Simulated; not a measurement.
# Monolayer SnO: surface electronic structure, part 2 of 3

Aim: the bands that angle-resolved photoemission would see on monolayer SnO, and the vacuum level.

DFT, PBE, plane-wave PAW, default files, scalar-relativistic (the session's first sound run).

So far, gap on the k-mesh (eV): step 3 (relaxing the atoms) 3.11.

### 4. Bands by layer

The main run: bands along the zone's path, the projected DOS and the planar potential.

File input.yaml:

```yaml
crystal:
  lattice:
    - [3.818816308, 0.0, 0.0]
    - [0.0, 3.818816308, 0.0]
    - [0.0, 0.0, 17.29357104]
  atoms:
    - { symbol: Sn, position: [0.5, 0.0, 0.568386576] }
    - { symbol: O, position: [0.5, 0.5, 0.5] }
    - { symbol: O, position: [0.0, 0.0, 0.5] }
    - { symbol: Sn, position: [0.0, 0.5, 0.431613424] }
kpoints:
  mp_grid: { grid: [8, 8, 1] }
scf:
  occupations: { method: fermi_dirac, width: 0.02 }
  n_extra_bands: 8
hamiltonian:
  xc: pbe
  pseudopotentials: { kind: paw }
output:
  forces: true
  write_potential: true
  volumetric_format: []
  efg: { contact_densities: true }
  dos:
    projected: true
    de: 0.05
    e_range: [-30, 12]
    method: { smearing: { sigma: 0.12, scheme: gaussian } }
  eigenstates:
    kpoints:
      - [0.5, 0.5, 0.0]
      - [0.475, 0.475, 0.0]
      - [0.45, 0.45, 0.0]
      - [0.425, 0.425, 0.0]
      - [0.4, 0.4, 0.0]
      - [0.375, 0.375, 0.0]
      # [... 40 more points ...]
      - [0.5, 0.42857143, 0.0]
      - [0.5, 0.46428571, 0.0]
    e_range: [-8.0, 6.0]
    unfold:
      supercell_matrix: [[1, 0, 0], [0, 1, 0], [0, 0, 1]]
      layers:
        axis: 3
        edges: [0.202387, 0.404775, 0.419231, 0.580769, 0.595225, 0.797613]
```

Run with:

```sh
dft run input.yaml --threads 2 --pin off --max-ram 4096MiB --backend cpu --events-out ev --progress --plain --runs-dir out
```

Numbers of over 12 decimals in the logs are rounded to 6 here.

What it wrote:

```text
[...]
Crystal: 4 atoms, lattice volume = 252.198 Å³
Basis set: ecut = 420 eV, 4913 PW (Γ), exchange–correlation on 54×54×240 points (8 copies of the dense FFT grid, shifted against one another)
Bands: 28, of which v1, the nominal top of the filled ones, is band 20 counted from 1 (19 counted from 0)
Symmetry: 16 space group operations
[...]
k-points: 15 of 64
[...]
SCF iter   1: F=—  HF=-13183.263173 eV  |F-HF|=—  |Δ(HF+E_count)|=         —  Δρ=2.24e-3  dr2=3.07e-2  ethr=1.77e-3  ⟨swp⟩=7.3  Hψ=2120  notcnv=0  defer=1
[...]
SCF iter   8: F=-13183.262445 eV  HF=-13183.262445 eV  |F-HF|=1.82e-10  |Δ(HF+E_count)|=   3.56e-8  Δρ=3.23e-7  dr2=3.16e-10  ethr=7.91e-12  ⟨swp⟩=8.3  Hψ=2562  notcnv=0
SCF 1 converged in 8 iterations: F = -13183.262445 eV  dr2 = 3.16e-10
[...]
NSCF: frozen V_eff on 48 k-points
[...]
SCF converged after 8 iterations
an eigenvalue changed by more than its tolerance at an iteration that met the thresholds in force, so the SCF went on 1 time: the last check found none over its tolerance
Free energy (F): -13183.262445 eV
[...]
Internal energy: -13183.262445 eV  (E = F + TS)
E sigma→0 (E₀):  -13183.262445 eV
Fermi energy:    0.079791 eV
[...]
--- Forces (eV/Å), atoms counted from 1 ---
  atom   1  Sn     0.00000000     0.00000000     0.03891860
  atom   2  O      0.00000000     0.00000000     0.00000000
  atom   3  O      0.00000000     0.00000000     0.00000000
  atom   4  Sn     0.00000000     0.00000000    -0.03891860
  max |Σ_I F_I| component: 1.11e-16 eV/Å
[...]
atom   1  Sn V_zz =   -19.320314   η = 0.0000   by run symmetry: allowed
            electrostatic potential = -8161.384899 V   contact ρ = 1236432.545451 e/Å³
  atom   2  O  V_zz =    +0.718479   η = 0.0000   by run symmetry: allowed
            electrostatic potential = -614.009406 V   contact ρ = 2159.154577 e/Å³
  atom   3  O  V_zz =    +0.718479   η = 0.0000   by run symmetry: allowed
            electrostatic potential = -614.009406 V   contact ρ = 2159.154577 e/Å³
  atom   4  Sn V_zz =   -19.320314   η = 0.0000   by run symmetry: allowed
            electrostatic potential = -8161.384899 V   contact ρ = 1236432.545451 e/Å³
--- Band table (eV; the first three rows and the last of 15) ---
  k-point 0: bands = [... 16 lower, -3.5098, -3.0979, -3.0979, -1.5021, 1.6764, 1.7684, 3.7865, 3.9571, ... 4 higher]
  k-point 1: bands = [... 16 lower, -3.6911, -3.2347, -3.0646, -1.4815, 2.0329, 2.0759, 3.5067, 4.0084, ... 4 higher]
  k-point 2: bands = [... 16 lower, -4.0118, -3.6107, -2.9376, -1.4631, 2.5670, 2.6282, 2.8588, 3.8573, ... 4 higher]
  k-point 14: bands = [... 16 lower, -2.4532, -2.4532, -2.1247, -2.1247, 1.6730, 1.6730, 3.7818, 3.7818, ... 4 higher]
```

Run time: 13 s. Hardware: 2 threads of Arm Neoverse V1, shared host; peak memory 0.55 GiB; 24 s of CPU time.

This step gave:

* free energy: -13183.2624 eV
* Fermi energy: 0.07979 eV
* gap on the k-mesh: 3.054 eV
* zero of energy: valence-band maximum
* share of occupied states in no projected shell: 0.003 of the occupied states in the window
* ionisation potential, upper face: 5.414 eV
* upper vacuum level less the lowest empty level (Kohn–Sham affinity): 2.360 eV
* ionisation potential, lower face: 5.414 eV

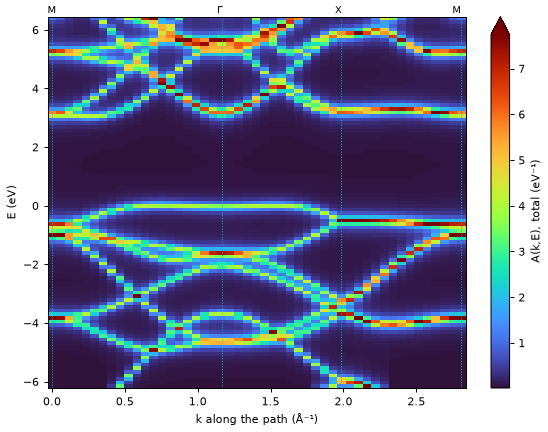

A(k,E), total over k along the path and E. Zero: valence-band maximum.

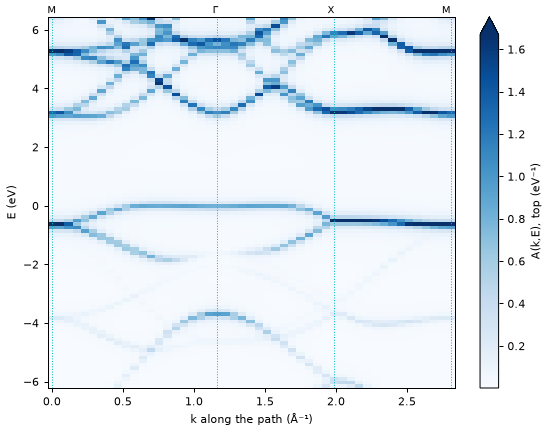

A(k,E), top over k along the path and E. Zero: valence-band maximum.

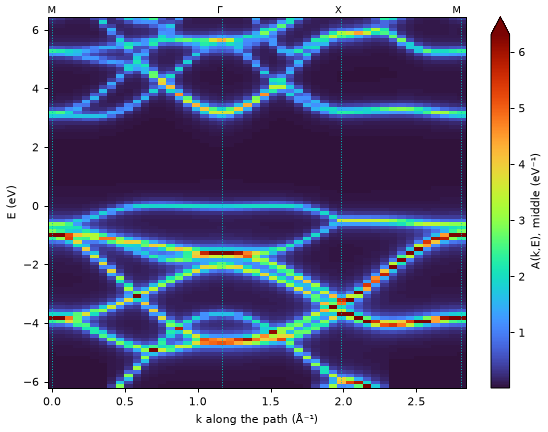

A(k,E), middle over k along the path and E. Zero: valence-band maximum.

Peaks of A(k,E) at the labelled points: for each region the eleven nearest the zero at most, each over 6 % of that point's highest, and the highest may be left out; weight and spread sum the levels within three half widths or 0.3 eV, so near peaks share levels. Peaks of the spectral function, the first 40 of 53 rows:

```tsv
point	weight on	E (eV)	A (1/eV)	weight near the peak	rms spread of levels (eV)
M	total	-3.84	7.907	2	0
M	total	-1	8.336	2	0
M	total	-0.66	8.378	2	0
M	total	3.14	7.924	2	0
M	total	5.24	7.996	2	0
M	top	-3.84	0.228	0.057	0
M	top	-0.66	2.001	0.504	0
M	top	3.14	1.797	0.454	0
M	top	5.24	2.26	0.566	0
M	middle	-3.84	7.093	1.795	0
M	middle	-1	8.04	1.992	0
M	middle	-0.66	3.509	0.774	0
M	middle	3.14	3.212	0.81	0
M	middle	5.24	2.715	0.679	0
Γ	total	-4.62	7.915	2	0
Γ	total	-3.7	4.063	1	0
Γ	total	-2.04	4.253	1	0
Γ	total	-1.64	8.124	2	0
Γ	total	-0.04	4.016	1	0
Γ	total	3.18	6.01	2	0.046
Γ	total	5.26	5.048	2	0.085
Γ	total	5.42	5.601	4	0.167
Γ	total	5.64	8.582	3	0.107
Γ	top	-4.62	0.098	0.023	0
Γ	top	-3.7	0.965	0.242	0
Γ	top	-0.04	0.907	0.228	0
Γ	top	3.14	1.144	0.351	0.043
Γ	top	5.42	1.197	0.686	0.152
Γ	top	5.64	1.447	0.573	0.112
Γ	middle	-4.62	7.562	1.916	0
Γ	middle	-3.7	1.613	0.386	0
Γ	middle	-2.04	4.127	0.972	0
Γ	middle	-1.64	7.964	1.964	0
Γ	middle	-0.04	1.988	0.492	0
Γ	middle	3.22	3.873	1.243	0.045
Γ	middle	5.64	4.258	1.175	0.069
X	total	-5.98	7.975	2	0
X	total	-3.68	8.201	2	0
X	total	-3.26	8.246	2	0
X	total	-0.52	7.974	2	0
```

The DOS has structure finer than the step of the table below, so its rows give means over 2 eV, whole bins alone (the curve runs from -22.4 to 6.42 eV). Peaks (eV: height): total -20.1: 59.7; O 2p -4.5: 2.60, -3.9: 2.48, -1.8: 2.56, -1.5: 2.65; Sn 5s -6.8: 2.17, -6.3: 0.905, -0.6: 1.30, -0.1: 1.16; Sn 5p 3.2: 3.94, 3.8: 2.35, 5.3: 3.51, 5.6: 3.60; O 2s -20.5: 1.27, -17.2: 2.23, -16.8: 2.46, -16.5: 1.56.

DOS against E, zero at the valence-band maximum; means over each step; values in states/eV/cell:

```tsv
E (eV)	total	O 2p	Sn 5s	Sn 5p	O 2s	Sn 4d
-20	10.0	0.0287	0.00669	0.0261	0.185	9.75
-18	1.16	0.00556	0.0723	0.160	0.801	0.118
-16	0.839	0.00214	0.00562	0.0613	0.671	0.0965
-14	0	0	0	0	0	0
-12	0	0	0	0	0	0
-10	0	0	0	0	0	0
-8	0.317	0.167	0.137	0.00912	0.00180	9.0e-4
-6	1.37	0.641	0.657	0.0184	0.0471	0.00274
-4	2.58	1.80	0.220	0.474	0.0522	0.0130
-2	2.31	1.81	0.155	0.303	0.0199	0.00938
0	1.42	0.537	0.427	0.443	0.00228	8.9e-4
2	0.0316	6.7e-4	0.00127	0.0238	0.00353	0
4	2.35	0.273	0.139	1.57	0.146	0.00196
```

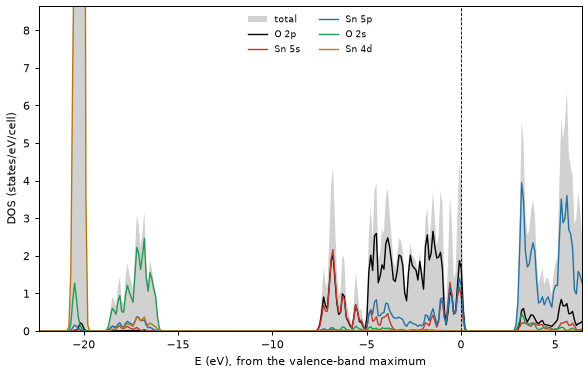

DOS against E. The peaks of deep states run off the scale.

Simulated valence spectra by photon energy, shown to 13 eV, since a deeper line would dwarf them at some energies; the 100 % can be that line's tail at the edge; this run's widths, added to any smearing of the DOS itself: Gaussian 0.15 eV, Lorentzian 0.1 eV plus 0.03 an eV of depth. The intensity by binding energy, zero at the valence-band maximum; values in % of the maximum within 13 eV:

```tsv
binding energy (eV)	40.8 eV	1486.7 eV	5950 eV	9251.7 eV
-1	1.53	3.02	1.66	1.42
0	60.3	86.6	83.3	77.7
1	68.9	68.0	62.7	58.6
2	74.6	28.2	17.3	14.9
3	64.0	22.6	10.5	8.00
4	89.1	59.1	43.8	39.1
5	37.2	34.9	27.3	25.2
6	22.1	37.7	36.3	35.7
7	46.3	73.0	77.7	77.6
8	3.73	9.38	5.82	5.30
9	1.47	7.20	2.57	1.95
10	1.08	7.85	2.17	1.42
11	1.01	9.36	2.28	1.36
12	1.09	11.8	2.71	1.52
```

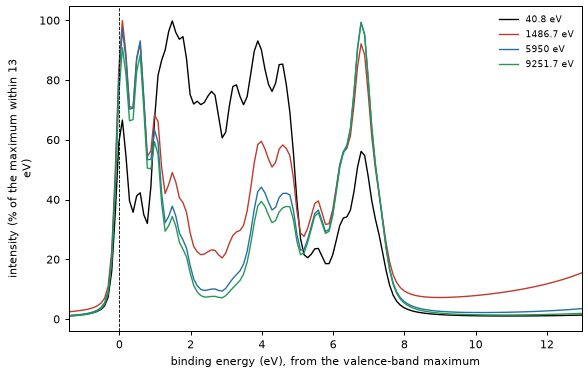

Intensity, plotted against binding energy.

Maxima picked by a test of local sharpness, so broad peaks and shoulders can be missing; peaks within 0.45 eV of a curve's cut are left out. Valence peaks, by row, the first 40 of 46 rows:

```tsv
photon energy (eV)	binding energy (eV)	height (% of the maximum within 13 eV)	main shell	its share (%)
40.8	20.16	285.7	Sn 4d	97.98
40.8	17.01	28.45	O 2s	68.89
40.8	6.809	56.69	O 2p	94.19
40.8	5.559	23.98	O 2p	91.22
40.8	4.559	86.45	O 2p	96.19
40.8	3.909	93.17	O 2p	96.48
40.8	3.259	79.01	O 2p	97.87
40.8	2.609	76.48	O 2p	98.26
40.8	2.159	73.02	O 2p	98.37
40.8	1.759	94.88	O 2p	97.98
40.8	1.459	100	O 2p	97.78
40.8	0.5586	43.37	O 2p	90.65
40.8	0.05858	67.69	O 2p	93.53
1487	20.16	4531	Sn 4d	99.43
1487	17.06	268.7	O 2s	48.48
1487	6.809	92.74	Sn 5s	84.09
1487	5.559	39.99	Sn 5s	66.82
1487	4.559	58.46	Sn 5s	33.26
1487	3.959	59.84	Sn 5s	35.43
1487	2.609	23.26	Sn 5p	33
1487	1.509	49.17	Sn 5s	40.19
1487	1.009	70.37	Sn 5s	53.92
1487	0.5586	94.38	Sn 5s	62.22
1487	0.1086	100	Sn 5s	56.82
5950	20.16	871.9	Sn 4d	98.87
5950	17.06	76.99	O 2s	56.79
5950	6.809	100	Sn 5s	96.22
5950	5.559	36.87	Sn 5s	89.43
5950	4.709	42.18	Sn 5s	62.29
5950	4.609	42.04	Sn 5s	58.37
5950	3.959	44.34	Sn 5s	58.99
5950	2.659	10.11	Sn 5p	56.77
5950	1.509	37.87	Sn 5s	64.39
5950	1.009	64.88	Sn 5s	72.16
5950	0.5586	95.13	Sn 5s	76.16
5950	0.1086	97.38	Sn 5s	71.98
9252	20.16	410.6	Sn 4d	98.3
9252	17.06	47.89	O 2s	60.5
9252	6.809	100	Sn 5s	97.65
9252	5.559	35.94	Sn 5s	93.09
```

From the valence-band maximum. The planar mean, electrostatic potential by z:

```tsv
z (Å)	planar mean, electrostatic potential (eV)
0	5.41
1	5.41
2	5.41
3	5.41
4	5.41
5	5.33
6	4.39
7	-0.877
8	-2.43
9	-5.51
10	0.0980
11	3.29
12	5.24
13	5.40
14	5.41
15	5.41
16	5.41
17	5.41
```

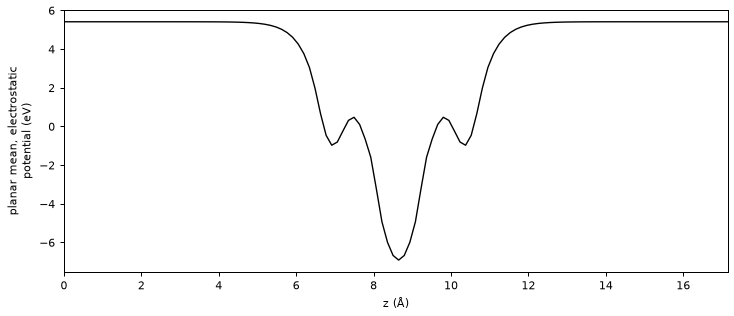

Planar mean, electrostatic potential, plotted against z.

The intensity has structure finer than the step of the table below, so its rows give means over 1 eV, whole bins alone (the curve runs from -22.4 to 1.42 eV). Peaks (eV: height): O K -6.8: 51.3, -3.9: 91.6, -1.5: 99.8, -0.1: 53.9; O K, E along x -6.9: 51.3, -4.6: 83.0, -1.5: 141; O K, E along y -6.9: 51.3, -4.6: 83.0, -1.5: 141; O K, E along z -6.8: 52.4, -3.9: 146, -0.1: 128.

Shapes are the site's partial DOS without matrix elements, which overweights lines from ligand s bands. Table of intensity by emission energy less the core level's binding energy, zero at the valence-band maximum; means over each step; values in % of the unpolarised maximum:

```tsv
emission energy less the core level's binding energy (eV)	O K	O K, E along x	O K, E along y	O K, E along z
-21	0.617	0.653	0.653	0.545
-20	1.60	1.70	1.70	1.41
-19	0.427	0.470	0.470	0.341
-18	0.408	0.525	0.525	0.172
-17	0.443	0.585	0.585	0.158
-16	0.249	0.294	0.294	0.158
-15	0.201	0.213	0.213	0.175
-14	0.226	0.235	0.235	0.208
-13	0.277	0.286	0.286	0.258
-12	0.358	0.371	0.371	0.332
-11	0.495	0.516	0.516	0.453
-10	0.756	0.799	0.799	0.670
-9	1.41	1.53	1.53	1.16
-8	5.96	7.25	7.25	3.37
-7	39.0	42.0	42.0	33.0
-6	27.0	30.8	30.8	19.3
-5	47.7	50.9	50.9	41.3
-4	85.4	66.2	66.2	124
-3	75.9	61.6	61.6	104
-2	86.3	105	105	49.0
-1	67.5	90.5	90.5	21.4
0	34.6	15.2	15.2	73.6
```

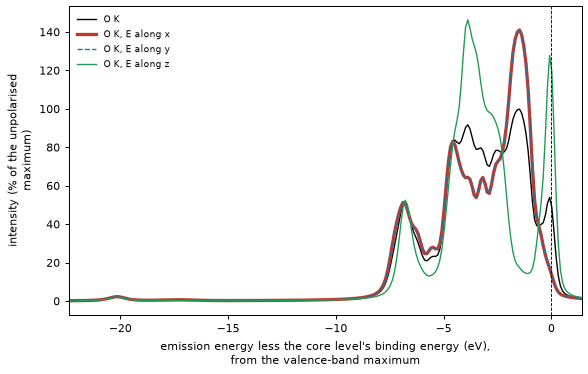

Intensity against emission energy less the core level's binding energy.

Shapes are the site's partial DOS without matrix elements, which overweights lines from ligand s bands. Emission peaks, by row:

```tsv
line	energy (eV)	height (%)
O K	-6.809	51.55
O K	-4.509	83.81
O K	-3.909	91.7
O K	-3.309	79.72
O K	-2.559	78.54
O K	-1.509	100
O K	-0.1086	54.09
O K, E along x	-6.859	51.49
O K, E along x	-5.509	28
O K, E along x	-4.559	83.13
O K, E along x	-3.209	64.55
O K, E along x	-1.509	141.2
O K, E along y	-6.859	51.49
O K, E along y	-5.509	28
O K, E along y	-4.559	83.13
O K, E along y	-3.209	64.55
O K, E along y	-1.509	141.2
O K, E along z	-6.759	52.52
O K, E along z	-3.909	146.5
O K, E along z	-0.05858	129.1
```

The spectra weight each projected shell by its atomic cross section (Dirac–Hartree–Slater) and angular factor, for linear light with the analyser at 0° from the polarisation. Broadening, on top of any smearing of the DOS itself: a Gaussian of 0.15 eV and a Lorentzian of 0.1 eV plus 0.03 times the binding energy (full widths), Fermi edge at 20 K. Each atom is damped by exp[−depth/(λ cos θ)], θ = 60° from the normal, λ from the universal curve. Curves are cut 10 eV under the photon energy, above any shell that the free atom's threshold puts out of reach, or at the lower edge of the window: 22.4 eV at 40.8 eV, 22.4 eV at 1486.7 eV, 22.4 eV at 5950 eV and 22.4 eV at 9251.7 eV. Dipole terms alone, which is rough above 3 keV; no background, satellites or final-state effects.

How the area divides among the shells (%):

```tsv
shell	40.8 eV	1486.7 eV	5950 eV	9251.7 eV
Sn 5s	0.7	3.3	16.8	29.1
Sn 5p	0.8	1.6	4.9	6.2
Sn 4d	41.6	89.3	70.8	56.4
O 2s	5.9	5.3	7.3	8.3
O 2p	50.9	0.5	0.1	0.1
```

Regions along c: top from 10.3 to 13.8 Å, middle from 7.3 to 10.0 Å.

States with weight above 0.08 nearest the zero at M of the zone, within the window kept, -6.4 to 6.5 eV (levels that the program groups as degenerate share a row):

```tsv
E (eV)	weight, total	weight, top	weight, middle
-3.83	2.00	0.06	1.79
-0.99	2.00	0.00	1.99
-0.66	2.00	0.50	0.77
3.13	2.00	0.45	0.81
5.24	2.00	0.57	0.68
```

States with weight above 0.08 nearest the zero at Γ of the zone, within the window kept, -6.4 to 6.5 eV (levels that the program groups as degenerate share a row):

```tsv
E (eV)	weight, total	weight, top	weight, middle
-4.63	2.00	0.02	1.92
-3.70	1.00	0.24	0.39
-2.05	1.00	0.01	0.97
-1.64	2.00	0.01	1.96
-0.04	1.00	0.23	0.49
3.14	1.00	0.23	0.51
3.23	1.00	0.12	0.74
5.25	1.00	0.11	0.08
5.42	1.00	0.24	0.12
5.65	2.00	0.33	1.05
```

States with weight above 0.08 nearest the zero at X of the zone, within the window kept, -6.4 to 6.5 eV (levels that the program groups as degenerate share a row):

```tsv
E (eV)	weight, total	weight, top	weight, middle
-5.98	2.00	0.14	1.60
-3.67	2.00	0.06	1.81
-3.26	2.00	0.02	1.94
-0.52	2.00	0.46	0.92
3.23	2.00	0.53	0.73
5.84	2.00	0.40	1.14
```

The largest force component on a free atom is 0.039 eV/Å, a little over the usual target of 0.03 eV/Å.

[end of part 2 of 3]

[Logs are printed without paths, hosts, clocks, repeated set-up lines and the standing remarks that a program may print on its own settings, such as how far it seeks lower states.]

[Hosts, paths, dates, database ids (printed as entryN), source tags and the programs' standing remarks are cut or masked in the printed files.]

[Maps of the electrostatic potential energy from the program leave out the sawtooth potential of an applied field or a dipole correction, so their vacuum need not be flat; work functions include it.]
